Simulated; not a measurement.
# WNH2 (octet): correlated methods under varied settings

Aim: run WNH2 (octet) at one geometry under a spread of methods and options, and see what each costs and gives.

Program: an electronic-structure code, Gaussian basis. Level of theory: the settings change from run to run. These are calculated values, not measurements.

30 further runs of the same task are left out: 8 for a known fault of the program, 9 that didn't finish, 13 set aside as unsound or not needed. Runs told in other sessions of the task aren't counted.

## (1) What is computed

The geometry is a PBE0/def2-TZVP stationary point (not a proven minimum) of the parent state, kept for this charge and spin. No spin-orbit coupling is included. Elements past krypton take def2 core potentials.

4 atoms, charge 0, spin multiplicity 8.

Atoms are counted from 1 here; the program's logs count them from 0.

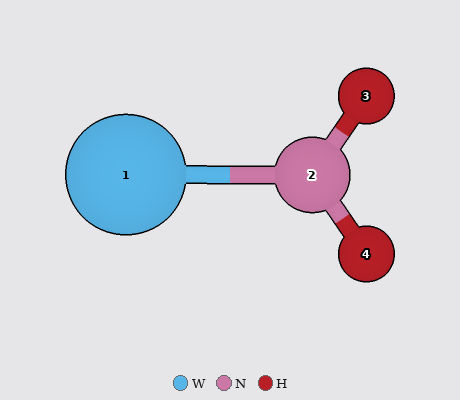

The geometry (tungsten blue, nitrogen pink, hydrogen red); atoms are numbered from 1 in the order of the file.

## (2) MP2 on ROHF/def2-SVP

Input file in.yaml:

```yaml
crystal:
  periodic: [false, false, false]
  atoms:
    - {symbol: W, position_ang: [0.000000, 0.000000, 0.163075]}
    - {symbol: N, position_ang: [0.000000, 0.000000, -1.799428]}
    - {symbol: H, position_ang: [0.000000, 0.833754, -2.369029]}
    - {symbol: H, position_ang: [0.000000, -0.833754, -2.369029]}
basis:
  gaussian: {orbitals: def2-SVP}
magnetization: {spin_polarized: false, initial_magnetization: 7}
correlation: {method: mp2, electrons: outside_noble_gas}
```

On the command line:

```console
dft run in.yaml --threads 1 --pin off --events-out ev --progress --plain --max-ram 2393MiB
```

What it wrote:

```text
Functional definition: HF
  name "HF"
  cite "Fock, Z. Phys. 61, 126 (1930) doi:10.1007/BF01340294"
  parent pbe
  exchange = exact_x
  correlation = 0
565 factors; integrals over basis functions are off by at most 1.1e-3 eV
mean field evaluation 1: about -3312.8763 eV, gradient 1.6e1 eV
mean field evaluation 2: about -3312.8843 eV, gradient 1.6e1 eV
mean field evaluation 4: about -3314.2018 eV, gradient 3.8e0 eV
mean field evaluation 8: about -3314.2734 eV, gradient 4.6e-4 eV
mean field evaluation 16: about -3313.7302 eV, gradient 2.3e-4 eV
mean field evaluation 32: about -3313.9501 eV, gradient 1.3e0 eV
mean field evaluation 64: about -3314.2732 eV, gradient 5.1e-1 eV
mean field -3314.27342040 eV, -121.7973017044 hartree, gradient 2.9e-6 eV, S^2 15.750000; 11 other end points of the search recorded, 0 dependent functions left out
mean field evaluation 96: about -3314.3025 eV, gradient 2.6e0 eV
mean field evaluation 128: about -3314.4906 eV, gradient 1.6e-1 eV
mean field evaluation 160: about -3313.9462 eV, gradient 2.8e-2 eV
5 core orbitals not correlated: weight in the atoms' cores, before any rotation towards them, 0.991 or more for the frozen orbitals, at most 0.005 for the correlated occupied ones
reference -3314.27342040 eV, -121.7973017044 hartree; 10, 3 occupied and 41, 48 virtual orbitals, 565 factors
second order -5.71679288 eV of doubles, -0.07464987 eV of singles
Total energy: -3320.06486315 eV, -122.0101333000 hartree
```

Run time: 2.6 s. Hardware: 1 thread of AMD EPYC 7R43, shared host.

## (3) CCSD on ROHF/def2-SVP

in.yaml, as its differences from that of step 2:

```diff
@@ -10,2 +10,3 @@
 magnetization: {spin_polarized: false, initial_magnetization: 7}
-correlation: {method: mp2, electrons: outside_noble_gas}
+correlation: {method: ccsd, electrons: outside_noble_gas}
+output: {forces: true}
```

Same command.

What it wrote:

```text
Functional definition: HF
  name "HF"
  cite "Fock, Z. Phys. 61, 126 (1930) doi:10.1007/BF01340294"
  parent pbe
  exchange = exact_x
  correlation = 0
565 factors; integrals over basis functions are off by at most 1.1e-3 eV
mean field evaluation 1: about -3312.8763 eV, gradient 1.6e1 eV
mean field evaluation 2: about -3312.8843 eV, gradient 1.6e1 eV
mean field evaluation 4: about -3314.2018 eV, gradient 3.8e0 eV
mean field evaluation 8: about -3314.2734 eV, gradient 4.6e-4 eV
mean field evaluation 16: about -3313.7269 eV, gradient 3.5e-1 eV
mean field evaluation 32: about -3312.8757 eV, gradient 1.6e1 eV
mean field evaluation 64: about -3314.2875 eV, gradient 3.0e-1 eV
mean field evaluation 96: about -3313.5675 eV, gradient 1.5e-4 eV
mean field evaluation 128: about -3313.5675 eV, gradient 1.7e-2 eV
mean field evaluation 160: about -3312.1996 eV, gradient 2.7e-3 eV
mean field evaluation 192: about -3311.6944 eV, gradient 6.3e-3 eV
mean field evaluation 224: about -3311.6127 eV, gradient 1.4e0 eV
mean field evaluation 256: about -3311.3404 eV, gradient 7.3e-1 eV
mean field evaluation 288: about -3310.6474 eV, gradient 3.2e-2 eV
mean field evaluation 320: about -3310.3011 eV, gradient 5.6e-1 eV
mean field evaluation 352: about -3313.5674 eV, gradient 2.5e-2 eV
mean field evaluation 384: about -3312.0414 eV, gradient 1.8e-1 eV
mean field evaluation 416: about -3311.6944 eV, gradient 5.6e-3 eV
mean field evaluation 448: about -3311.4779 eV, gradient 1.6e-3 eV
mean field evaluation 480: about -3311.3267 eV, gradient 1.6e-1 eV
mean field evaluation 512: about -3311.2140 eV, gradient 4.4e-3 eV
mean field evaluation 544: about -3313.6588 eV, gradient 1.4e0 eV
mean field evaluation 576: about -3312.1996 eV, gradient 1.1e-2 eV
mean field evaluation 608: about -3312.0187 eV, gradient 1.1e-1 eV
mean field -3314.27342040 eV, -121.7973017044 hartree, gradient 2.9e-6 eV, S^2 15.750000; 23 other end points of the search recorded, 0 dependent functions left out
mean field evaluation 640: about -3314.0791 eV, gradient 3.6e0 eV
mean field evaluation 672: about -3313.8092 eV, gradient 2.6e-1 eV
determinant -3314.27342040 eV, -121.7973017044 hartree, with singles and doubles -3320.72555823 eV, -122.0344133965 hartree
determinant -3313.73015267 eV, -121.7773369836 hartree, with singles and doubles -3319.91647958 eV, -122.0046803042 hartree
determinant -3313.56746559 eV, -121.7713583439 hartree, with singles and doubles -3319.75091278 eV, -121.9985958366 hartree
determinant -3312.19956830 eV, -121.7210890456 hartree, with singles and doubles -3318.76771458 eV, -121.9624639691 hartree
determinant -3312.04172969 eV, -121.7152885838 hartree, with singles and doubles -3318.08876656 eV, -121.9375130899 hartree
determinant -3311.94042845 eV, -121.7115658319 hartree, with singles and doubles -3318.01004930 eV, -121.9346202836 hartree
determinant -3311.69436109 eV, -121.7025230231 hartree, with singles and doubles -3317.68326012 eV, -121.9226110031 hartree
determinant -3311.47788176 eV, -121.6945675545 hartree, with singles and doubles -3317.49538136 eV, -121.9157065859 hartree
determinant -3311.47785002 eV, -121.6945663879 hartree, with singles and doubles -3317.49428828 eV, -121.9156664160 hartree
determinant -3311.43868079 eV, -121.6931269451 hartree, with singles and doubles -3317.42368627 eV, -121.9130718400 hartree
determinant -3311.32364316 eV, -121.6888993903 hartree, with singles and doubles -3317.32568666 eV, -121.9094704207 hartree
determinant -3311.31831642 eV, -121.6887036362 hartree, with singles and doubles -3317.32548890 eV, -121.9094631529 hartree
determinant -3311.21401227 eV, -121.6848705295 hartree, with singles and doubles -3317.64692047 eV, -121.9212755456 hartree
determinant -3311.07393104 eV, -121.6797226390 hartree, with singles and doubles -3317.35636593 eV, -121.9105978630 hartree
5 core orbitals not correlated: weight in the atoms' cores, before any rotation towards them, 0.991 or more for the frozen orbitals, at most 0.005 for the correlated occupied ones
reference -3314.27342040 eV, -121.7973017044 hartree; 10, 3 occupied and 41, 48 virtual orbitals, 565 factors
second order -5.71679288 eV of doubles, -0.07464987 eV of singles
cycle   1  -6.45232245 eV  change   -1.8e-4 eV  update   5.8e-4
cycle   2  -6.45253501 eV  change   -2.1e-4 eV  update   4.3e-4
cycle   3  -6.45248190 eV  change    5.3e-5 eV  update   1.7e-4
cycle   4  -6.45243373 eV  change    4.8e-5 eV  update   7.2e-5
cycle   5  -6.45249727 eV  change   -6.4e-5 eV  update   2.4e-5
cycle   6  -6.45250715 eV  change   -9.9e-6 eV  update   1.2e-5
cycle   7  -6.45249108 eV  change    1.6e-5 eV  update   5.3e-6
cycle   8  -6.45248996 eV  change    1.1e-6 eV  update   1.7e-6
cycle   9  -6.45249116 eV  change   -1.2e-6 eV  update   8.4e-7
cycle  10  -6.45249169 eV  change   -5.3e-7 eV  update   2.8e-7
the calculation of the forces begins
mean field evaluation 704: about -3314.2656 eV, gradient 5.6e-2 eV
Total energy: -3320.72591209 eV, -122.0344264004 hartree
Atom 0 at     0.000000     0.000000     0.163075 Å, force    -0.000000    -0.000000     7.998191 eV/Å
Atom 1 at     0.000000     0.000000    -1.799428 Å, force     0.000000    -0.000000    -5.973617 eV/Å
Atom 2 at     0.000000     0.833754    -2.369029 Å, force     0.000000     0.475711    -1.012287 eV/Å
Atom 3 at     0.000000    -0.833754    -2.369029 Å, force     0.000000    -0.475711    -1.012287 eV/Å
Dipole moment:     0.000000     0.000000    -1.827099 e Å
```

Run time: 17 s. Hardware: 1 thread of AMD EPYC 7R43, shared host.

From the report: correlation -6.4525 eV; T1 0.015; largest double amplitude 0.03.

(Continued in part 2 of 2.)
